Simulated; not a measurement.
# Al$_{7}$As$_{7}$: molecular dynamics (part 1 of 2)

- system: Al$_{7}$As$_{7}$ (Al7As7 zinc blende off sphere)
- method: RKS r2SCAN-d3bj/def2-SVP

The geometry comes from this level: PBE-D4/def2-SVP. Figures and captions count atoms from 1; the log counts them from 0 in places.

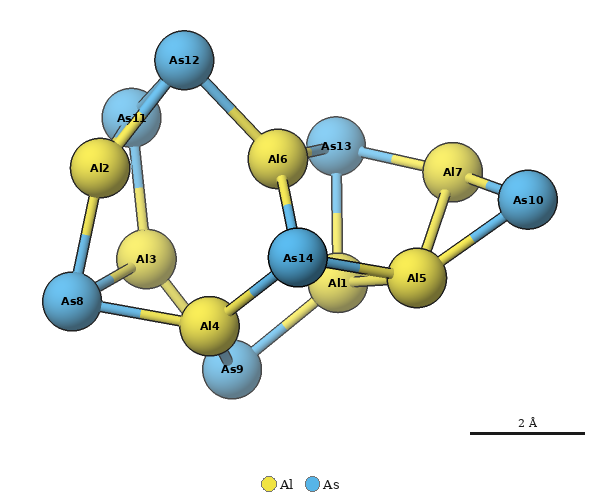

The input geometry (ball-and-stick view, seen at a tilt; atoms are numbered from 1 in the order of the input). Sticks mark near contacts. Bond lengths as drawn: Al–Al 2.64 to 2.65 Å, Al–As 2.35 to 2.56 Å and As–As 2.65 Å.

**Input**
```yaml
crystal:
  periodic: [false, false, false]
  atoms:
    - {symbol: Al, position_ang: [0.778956, -1.883590, 0.015755]}
    - {symbol: Al, position_ang: [-1.900454, 2.170292, -1.266513]}
    - {symbol: Al, position_ang: [-1.397531, -0.378275, -2.105372]}
    - {symbol: Al, position_ang: [-2.089492, -0.718465, 0.473606]}
    - {symbol: Al, position_ang: [0.957450, -1.260027, 2.581721]}
    - {symbol: Al, position_ang: [0.597704, 1.006220, 0.243663]}
    - {symbol: Al, position_ang: [3.146133, -0.827468, 1.174960]}
    - {symbol: As, position_ang: [-3.568361, 0.462003, -1.086980]}
    - {symbol: As, position_ang: [-1.299758, -2.586744, -1.018879]}
    - {symbol: As, position_ang: [3.107142, -0.812643, 3.520556]}
    - {symbol: As, position_ang: [-0.108413, 1.600230, -2.940795]}
    - {symbol: As, position_ang: [0.249342, 3.140159, -0.815039]}
    - {symbol: As, position_ang: [2.366851, -0.270580, -1.034785]}
    - {symbol: As, position_ang: [-0.839579, 0.358868, 2.258092]}
basis:
  gaussian: {orbitals: def2-SVP}
hamiltonian: {xc: {name: r2SCAN}, dispersion: d3bj}
md: {timestep: 1 fs, n_steps: 25, ensemble: nvt_langevin, temperature: 1000, initial_velocities: maxwell_boltzmann, friction: 0.01, seed: 546}
scf: {omitted_lower_state_checks: [starts]}
```

Hardware: 2 CPU threads, shared host.

Run as:
```bash
dft run in.yaml --threads 2 --pin off --events-out ev --progress --plain --max-ram 32768MiB --backend cuda --devices 0, --max-vram 18GiB
```

**Output**
```
Warning: the engine holds no damping parameters fitted to this dispersion correction and functional, so the run takes those fitted to r2scan beside the three-body term, which d3bj leaves out (hamiltonian.dispersion, under Limitations)
Functional definition: r2SCAN
  name "r2SCAN"
  cite "Furness, Kaplan, Ning, Perdew & Sun, J. Phys. Chem. Lett. 11, 8208 (2020) doi:10.1021/acs.jpclett.0c02405"
  cite "Furness, Kaplan, Ning, Perdew & Sun, J. Phys. Chem. Lett. 11, 9248 (2020) doi:10.1021/acs.jpclett.0c03077"
  parent r2scan
  parameter k0 = 0.174
  parameter k1 = 0.065
  parameter a1 = 4.9479
  exchange = r2scan_x(k0 = k0, k1 = k1, a1 = a1)
  correlation = r2scan_c
these checks for a lower state are left out or cut short: starts
3892 factors; their error is unknown
mean field evaluation 1: about -472003.1586 eV, gradient 3.4e1 eV
mean field evaluation 2: about -471991.6352 eV, gradient 5.6e1 eV
mean field evaluation 4: about -472007.2771 eV, gradient 1.3e1 eV
mean field evaluation 8: about -472007.9276 eV, gradient 5.5e-1 eV
mean field evaluation 16: about -472007.5875 eV, gradient 7.0e-2 eV
mean field -472007.58749850 eV, -17345.9589023362 hartree, gradient 2.7e-5 eV, S^2 0.000000; 0 other end points of the search recorded, 0 dependent functions left out
the calculation of the forces begins
reference -472007.58751302 eV, -17345.9589028695 hartree; 161, 161 occupied and 189, 189 virtual orbitals, 3892 factors
md step     0: t =     0.00 fs  T =   928.6 K  F+E_penalty+E_count = -472008.05874171 eV  E_kin = 1.680380 eV  (42 SCF iters)
these checks for a lower state are left out or cut short: starts, cluster_reference, orbital_swaps, neighbouring_geometries, increment
3892 factors; their error is unknown
mean field evaluation 32: about -472007.5858 eV, gradient 2.1e-4 eV
mean field -472007.58576251 eV, -17345.9588385395 hartree, gradient 2.4e-5 eV, S^2 0.000000; 0 other end points of the search recorded, 0 dependent functions left out
[... from here on the field's lines of each further geometry are left out, up to the last ...]
md step     1: t =     1.00 fs  T =   935.3 K  F+E_penalty+E_count = -472008.05683779 eV  E_kin = 1.692579 eV  (39 SCF iters)
md step     2: t =     2.00 fs  T =   916.8 K  F+E_penalty+E_count = -472008.04972300 eV  E_kin = 1.659021 eV  (39 SCF iters)
md step     3: t =     3.00 fs  T =   930.2 K  F+E_penalty+E_count = -472008.03774049 eV  E_kin = 1.683244 eV  (39 SCF iters)
md step     4: t =     4.00 fs  T =   839.6 K  F+E_penalty+E_count = -472008.01995218 eV  E_kin = 1.519367 eV  (39 SCF iters)
md step     5: t =     5.00 fs  T =   897.9 K  F+E_penalty+E_count = -472007.99634270 eV  E_kin = 1.624827 eV  (39 SCF iters)
md step     6: t =     6.00 fs  T =   856.9 K  F+E_penalty+E_count = -472007.96750442 eV  E_kin = 1.550653 eV  (40 SCF iters)
md step     7: t =     7.00 fs  T =   802.8 K  F+E_penalty+E_count = -472007.93509468 eV  E_kin = 1.452789 eV  (40 SCF iters)
md step     8: t =     8.00 fs  T =   716.0 K  F+E_penalty+E_count = -472007.90035714 eV  E_kin = 1.295699 eV  (40 SCF iters)
md step     9: t =     9.00 fs  T =   649.6 K  F+E_penalty+E_count = -472007.86277887 eV  E_kin = 1.175544 eV  (40 SCF iters)
md step    10: t =    10.00 fs  T =   629.4 K  F+E_penalty+E_count = -472007.82360724 eV  E_kin = 1.138941 eV  (40 SCF iters)
md step    11: t =    11.00 fs  T =   663.4 K  F+E_penalty+E_count = -472007.78314143 eV  E_kin = 1.200558 eV  (39 SCF iters)
md step    12: t =    12.00 fs  T =   647.5 K  F+E_penalty+E_count = -472007.74112932 eV  E_kin = 1.171736 eV  (39 SCF iters)
md step    13: t =    13.00 fs  T =   657.9 K  F+E_penalty+E_count = -472007.69759116 eV  E_kin = 1.190630 eV  (40 SCF iters)
md step    14: t =    14.00 fs  T =   619.4 K  F+E_penalty+E_count = -472007.65524731 eV  E_kin = 1.120837 eV  (39 SCF iters)
md step    15: t =    15.00 fs  T =   502.8 K  F+E_penalty+E_count = -472007.61895793 eV  E_kin = 0.909872 eV  (39 SCF iters)
md step    16: t =    16.00 fs  T =   522.6 K  F+E_penalty+E_count = -472007.58678057 eV  E_kin = 0.945672 eV  (40 SCF iters)
md step    17: t =    17.00 fs  T =   498.7 K  F+E_penalty+E_count = -472007.55933772 eV  E_kin = 0.902467 eV  (39 SCF iters)
md step    18: t =    18.00 fs  T =   463.7 K  F+E_penalty+E_count = -472007.53565213 eV  E_kin = 0.839088 eV  (40 SCF iters)
md step    19: t =    19.00 fs  T =   471.2 K  F+E_penalty+E_count = -472007.51438912 eV  E_kin = 0.852722 eV  (39 SCF iters)
md step    20: t =    20.00 fs  T =   452.6 K  F+E_penalty+E_count = -472007.49698743 eV  E_kin = 0.819099 eV  (40 SCF iters)
md step    21: t =    21.00 fs  T =   410.9 K  F+E_penalty+E_count = -472007.48194361 eV  E_kin = 0.743627 eV  (18 SCF iters)
md step    22: t =    22.00 fs  T =   398.1 K  F+E_penalty+E_count = -472007.46933417 eV  E_kin = 0.720418 eV  (39 SCF iters)
md step    23: t =    23.00 fs  T =   439.7 K  F+E_penalty+E_count = -472007.46004970 eV  E_kin = 0.795749 eV  (39 SCF iters)
md step    24: t =    24.00 fs  T =   443.7 K  F+E_penalty+E_count = -472007.45421832 eV  E_kin = 0.803026 eV  (39 SCF iters)
the calculation of the forces begins
reference -472006.98153157 eV, -17345.9366334623 hartree; 161, 161 occupied and 189, 189 virtual orbitals, 3892 factors
these checks for a lower state are left out or cut short: starts
3892 factors; their error is unknown
mean field -472006.98151711 eV, -17345.9366329305 hartree, gradient 1.8e-5 eV, S^2 0.000000; 0 other end points of the search recorded, 0 dependent functions left out
the calculation of the forces begins
reference -472006.98153158 eV, -17345.9366334623 hartree; 161, 161 occupied and 189, 189 virtual orbitals, 3892 factors
md step    25: t =    25.00 fs  T =   461.2 K  F+E_penalty+E_count = -472007.45121526 eV  E_kin = 0.834569 eV  (18 SCF iters)
```

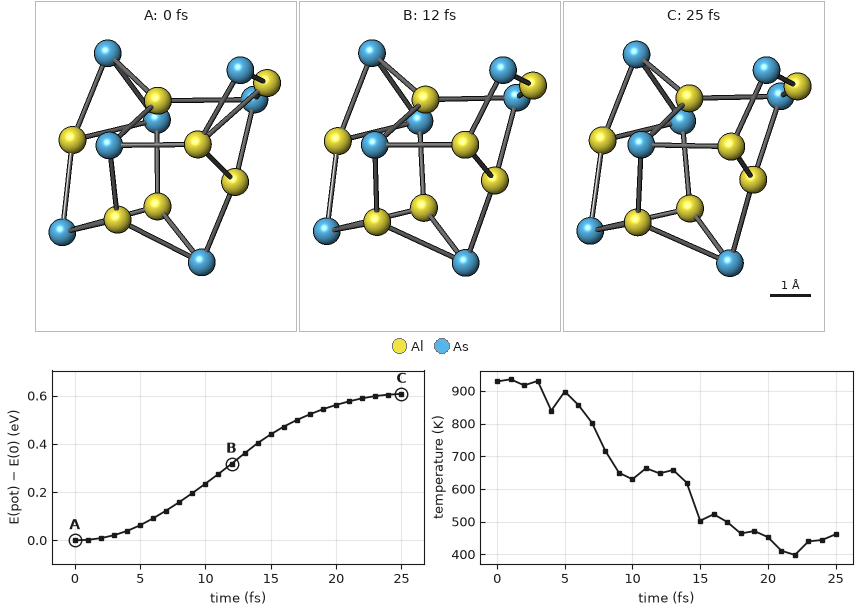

Frames of the molecular dynamics (ball-and-stick, seen at a tilt) above the curves, on which the letters mark them. The trajectory kept here has 26 frames over 25 fs. The temperature starts at 929 K, ranges from 398 to 935 K and averages 488 K over the second half. The potential energy ends 0.608 eV above its first value. After an unweighted best fit of the last frame on the first, the root-mean-square displacement is 0.15 Å, and Al5 has moved furthest (0.30 Å).

```
Total energy: -472007.45122973 eV, -17345.9538945510 hartree
Atom 0 at     0.648755    -1.726319     0.242926 Å, force    -0.311457    -0.534095    -0.360397 eV/Å
Atom 1 at    -1.858836     2.132722    -1.338846 Å, force    -0.123512     0.077146     0.198388 eV/Å
Atom 2 at    -1.331676    -0.520606    -2.079740 Å, force    -0.226475     1.270822    -0.024683 eV/Å
Atom 3 at    -2.274302    -0.649887     0.558458 Å, force     0.714906    -0.326661    -0.535522 eV/Å
Atom 4 at     1.056892    -1.441736     2.832128 Å, force    -1.543572     0.352256    -1.336112 eV/Å
Atom 5 at     0.719084     0.979051     0.299022 Å, force    -0.404225     1.136379     0.028068 eV/Å
Atom 6 at     3.137825    -0.912851     1.134802 Å, force    -0.249321    -0.102761     0.936875 eV/Å
Atom 7 at    -3.542812     0.493991    -1.116629 Å, force     0.025262    -0.128477    -0.118212 eV/Å
Atom 8 at    -1.307041    -2.607374    -1.010410 Å, force     0.215378    -0.049552     0.999173 eV/Å
Atom 9 at     3.068010    -0.739374     3.505431 Å, force     1.543708     0.347769     0.394926 eV/Å
Atom 10 at    -0.173268     1.608738    -2.982097 Å, force     0.040733    -0.352224    -0.114890 eV/Å
Atom 11 at     0.260188     3.090706    -0.819768 Å, force    -0.028040    -0.397405     0.069650 eV/Å
Atom 12 at     2.397589    -0.202815    -0.963806 Å, force     0.032694    -0.498856    -0.235492 eV/Å
Atom 13 at    -0.750958     0.338044     2.230054 Å, force     0.313921    -0.794341     0.098230 eV/Å
Dipole moment:    -0.198330    -0.272746     0.132350 e Å
Checks for a lower state left out: starts
```

**Trajectory as extended XYZ (Å, eV, eV/Å), 26 frames, from step=0 to step=25**
```
14
Properties=species:S:1:pos:R:3:forces:R:3 step=0 time_fs=0.0 energy=-472008.05874 temperature=928.6
Al    0.7790   -1.8836    0.0158   -0.0217   0.0433  -0.0541
Al   -1.9005    2.1703   -1.2665    0.1422  -0.1014  -0.1249
Al   -1.3975   -0.3783   -2.1054   -0.1084   0.0366   0.1018
Al   -2.0895   -0.7185    0.4736    0.0069   0.0333  -0.0995
Al    0.9575   -1.2600    2.5817    0.1356   0.1127  -0.0013
Al    0.5977    1.0062    0.2437    0.0133   0.0977  -0.0737
Al    3.1461   -0.8275    1.1750   -0.1040  -0.0109   0.0992
As   -3.5684    0.4620   -1.0870    0.3079   0.0330   0.0425
As   -1.2998   -2.5867   -1.0189    0.0973   0.2709   0.0723
As    3.1071   -0.8126    3.5206   -0.1385  -0.0314  -0.2891
As   -0.1084    1.6002   -2.9408   -0.2109   0.0150   0.1820
As    0.2493    3.1402   -0.8150   -0.1557  -0.2377  -0.0311
As    2.3669   -0.2706   -1.0348   -0.0119  -0.0991   0.3180
As   -0.8396    0.3589    2.2581    0.0478  -0.1621  -0.1422
14
Properties=species:S:1:pos:R:3:forces:R:3 step=1 time_fs=1.0 energy=-472008.05684 temperature=935.3
Al    0.7735   -1.8778    0.0271   -0.0453   0.0177  -0.0924
Al   -1.9001    2.1658   -1.2704    0.1869  -0.0547  -0.1104
Al   -1.3950   -0.3845   -2.1076   -0.1089   0.0864   0.1105
Al   -2.0986   -0.7171    0.4765    0.0630   0.0166  -0.1035
Al    0.9638   -1.2679    2.5946    0.0224   0.1523  -0.0649
Al    0.6088    1.0018    0.2458   -0.0456   0.2007  -0.0602
Al    3.1448   -0.8379    1.1712   -0.1079   0.0012   0.1341
As   -3.5646    0.4622   -1.0877    0.2512   0.0175   0.0250
As   -1.3018   -2.5861   -1.0212    0.1221   0.2589   0.1249
As    3.1056   -0.8089    3.5186   -0.0566  -0.0258  -0.2537
As   -0.1128    1.6011   -2.9444   -0.2046   0.0031   0.1766
As    0.2500    3.1404   -0.8165   -0.1717  -0.3098  -0.0145
As    2.3675   -0.2665   -1.0331   -0.0002  -0.1456   0.2962
As   -0.8382    0.3586    2.2596    0.0951  -0.2186  -0.1676
14
Properties=species:S:1:pos:R:3:forces:R:3 step=2 time_fs=2.0 energy=-472008.04972 temperature=916.8
Al    0.7688   -1.8730    0.0390   -0.0760  -0.0088  -0.1299
Al   -1.8987    2.1617   -1.2740    0.2127  -0.0174  -0.0953
Al   -1.3922   -0.3909   -2.1090   -0.1129   0.1379   0.1174
Al   -2.1079   -0.7156    0.4799    0.1180  -0.0012  -0.1117
Al    0.9705   -1.2759    2.6077   -0.0906   0.1859  -0.1350
Al    0.6203    0.9972    0.2482   -0.1074   0.3002  -0.0430
Al    3.1449   -0.8469    1.1677   -0.1167   0.0110   0.1662
As   -3.5611    0.4629   -1.0881    0.2039   0.0049   0.0083
As   -1.3039   -2.5855   -1.0235    0.1505   0.2466   0.1814
As    3.1041   -0.8047    3.5164    0.0333  -0.0165  -0.2117
As   -0.1171    1.6014   -2.9478   -0.1949  -0.0079   0.1685
As    0.2506    3.1402   -0.8177   -0.1765  -0.3728   0.0020
As    2.3681   -0.2627   -1.0310    0.0173  -0.1919   0.2721
As   -0.8363    0.3579    2.2610    0.1392  -0.2701  -0.1896
14
Properties=species:S:1:pos:R:3:forces:R:3 step=3 time_fs=3.0 energy=-472008.03774 temperature=930.2
Al    0.7645   -1.8688    0.0505   -0.1055  -0.0325  -0.1566
Al   -1.8962    2.1582   -1.2771    0.2266   0.0112  -0.0808
Al   -1.3892   -0.3979   -2.1101   -0.1189   0.1961   0.1234
Al   -2.1179   -0.7146    0.4829    0.1788  -0.0155  -0.1114
Al    0.9784   -1.2837    2.6215   -0.2173   0.2133  -0.2156
Al    0.6310    0.9929    0.2501   -0.1684   0.3940  -0.0226
Al    3.1454   -0.8543    1.1651   -0.1262   0.0173   0.1869
As   -3.5576    0.4643   -1.0883    0.1599  -0.0063  -0.0103
As   -1.3060   -2.5853   -1.0256    0.1764   0.2298   0.2369
As    3.1029   -0.8002    3.5141    0.1362  -0.0025  -0.1553
As   -0.1213    1.6012   -2.9508   -0.1824  -0.0174   0.1589
As    0.2514    3.1400   -0.8184   -0.1749  -0.4274   0.0154
As    2.3684   -0.2589   -1.0283    0.0399  -0.2362   0.2438
As   -0.8334    0.3570    2.2621    0.1757  -0.3239  -0.2125
14
Properties=species:S:1:pos:R:3:forces:R:3 step=4 time_fs=4.0 energy=-472008.01995 temperature=839.6
Al    0.7606   -1.8645    0.0611   -0.1364  -0.0582  -0.1753
Al   -1.8939    2.1542   -1.2803    0.2475   0.0469  -0.0641
Al   -1.3857   -0.4044   -2.1119   -0.1294   0.2470   0.1334
Al   -2.1280   -0.7135    0.4851    0.2434  -0.0268  -0.1039
Al    0.9867   -1.2912    2.6355   -0.3519   0.2362  -0.3023
Al    0.6406    0.9877    0.2514   -0.2310   0.4960  -0.0016
Al    3.1460   -0.8606    1.1629   -0.1358   0.0209   0.2039
As   -3.5543    0.4658   -1.0889    0.1146  -0.0206  -0.0303
As   -1.3080   -2.5850   -1.0277    0.2016   0.2128   0.2886
As    3.1018   -0.7958    3.5119    0.2471   0.0147  -0.0945
As   -0.1254    1.6003   -2.9537   -0.1656  -0.0210   0.1471
As    0.2525    3.1400   -0.8189   -0.1793  -0.4880   0.0260
As    2.3686   -0.2549   -1.0252    0.0701  -0.2796   0.2102
As   -0.8298    0.3565    2.2630    0.2051  -0.3803  -0.2373
14
Properties=species:S:1:pos:R:3:forces:R:3 step=5 time_fs=5.0 energy=-472007.99634 temperature=897.9
Al    0.7573   -1.8593    0.0718   -0.1744  -0.0905  -0.1961
Al   -1.8915    2.1500   -1.2834    0.2659   0.0850  -0.0460
Al   -1.3823   -0.4101   -2.1142   -0.1398   0.2886   0.1452
Al   -2.1381   -0.7118    0.4866    0.3113  -0.0406  -0.0900
Al    0.9948   -1.2991    2.6495   -0.4873   0.2587  -0.3898
Al    0.6498    0.9825    0.2526   -0.2926   0.5980   0.0211
Al    3.1468   -0.8667    1.1607   -0.1461   0.0242   0.2261
As   -3.5513    0.4671   -1.0898    0.0684  -0.0289  -0.0536
As   -1.3100   -2.5843   -1.0297    0.2303   0.1990   0.3401
As    3.1006   -0.7915    3.5102    0.3615   0.0337  -0.0380
As   -0.1294    1.5996   -2.9566   -0.1471  -0.0227   0.1331
As    0.2537    3.1400   -0.8194   -0.1850  -0.5464   0.0358
As    2.3688   -0.2511   -1.0224    0.1029  -0.3201   0.1764
As   -0.8263    0.3563    2.2640    0.2320  -0.4380  -0.2641
14
Properties=species:S:1:pos:R:3:forces:R:3 step=6 time_fs=6.0 energy=-472007.96750 temperature=856.9
Al    0.7539   -1.8535    0.0824   -0.2105  -0.1219  -0.2166
Al   -1.8895    2.1461   -1.2865    0.2889   0.1256  -0.0302
Al   -1.3794   -0.4156   -2.1156   -0.1442   0.3348   0.1467
Al   -2.1483   -0.7096    0.4878    0.3805  -0.0570  -0.0707
Al    1.0034   -1.3079    2.6633   -0.6295   0.2809  -0.4755
Al    0.6590    0.9779    0.2537   -0.3536   0.6942   0.0470
Al    3.1469   -0.8726    1.1588   -0.1524   0.0271   0.2492
As   -3.5484    0.4691   -1.0909    0.0169  -0.0406  -0.0757
As   -1.3113   -2.5836   -1.0319    0.2530   0.1846   0.3926
As    3.0993   -0.7874    3.5088    0.4794   0.0550   0.0168
As   -0.1334    1.5994   -2.9598   -0.1326  -0.0290   0.1217
As    0.2549    3.1395   -0.8202   -0.1904  -0.5962   0.0446
As    2.3696   -0.2470   -1.0194    0.1353  -0.3599   0.1421
As   -0.8226    0.3564    2.2650    0.2593  -0.4977  -0.2919
14
Properties=species:S:1:pos:R:3:forces:R:3 step=7 time_fs=7.0 energy=-472007.93510 temperature=802.8
Al    0.7509   -1.8479    0.0925   -0.2453  -0.1520  -0.2386
Al   -1.8878    2.1426   -1.2895    0.3172   0.1676  -0.0157
Al   -1.3769   -0.4213   -2.1157   -0.1438   0.3830   0.1407
Al   -2.1589   -0.7065    0.4900    0.4485  -0.0808  -0.0586
Al    1.0113   -1.3168    2.6754   -0.7655   0.2979  -0.5519
Al    0.6680    0.9737    0.2548   -0.4139   0.7865   0.0742
Al    3.1467   -0.8781    1.1571   -0.1545   0.0294   0.2709
As   -3.5457    0.4712   -1.0923   -0.0379  -0.0545  -0.0944
As   -1.3119   -2.5832   -1.0337    0.2676   0.1723   0.4474
As    3.0976   -0.7841    3.5073    0.5940   0.0776   0.0707
As   -0.1377    1.5987   -2.9627   -0.1198  -0.0367   0.1119
As    0.2566    3.1385   -0.8214   -0.1992  -0.6400   0.0519
As    2.3706   -0.2427   -1.0163    0.1696  -0.4002   0.1044
As   -0.8185    0.3566    2.2656    0.2830  -0.5501  -0.3127
14
Properties=species:S:1:pos:R:3:forces:R:3 step=8 time_fs=8.0 energy=-472007.90036 temperature=716.0
Al    0.7484   -1.8424    0.1023   -0.2812  -0.1809  -0.2634
Al   -1.8869    2.1397   -1.2925    0.3507   0.2064  -0.0022
Al   -1.3750   -0.4275   -2.1147   -0.1382   0.4361   0.1284
Al   -2.1696   -0.7030    0.4923    0.5172  -0.1111  -0.0450
Al    1.0184   -1.3253    2.6864   -0.8894   0.3089  -0.6225
Al    0.6758    0.9701    0.2562   -0.4643   0.8676   0.0966
Al    3.1464   -0.8835    1.1549   -0.1561   0.0321   0.2984
As   -3.5432    0.4728   -1.0931   -0.0950  -0.0635  -0.1159
As   -1.3119   -2.5834   -1.0352    0.2783   0.1606   0.5028
As    3.0956   -0.7807    3.5057    0.7054   0.1009   0.1190
As   -0.1417    1.5980   -2.9651   -0.1115  -0.0485   0.1028
As    0.2588    3.1373   -0.8227   -0.2141  -0.6773   0.0583
As    2.3715   -0.2384   -1.0134    0.1996  -0.4369   0.0685
As   -0.8142    0.3566    2.2655    0.2987  -0.5945  -0.3258
```

Timing: the run behind this (14 atoms in its input) took 2.1 min of wall time on one NVIDIA H100 GPU, with 2 threads of AMD EPYC 7R13. The machine and GPU were shared, so the time is rough. The program was a development build.
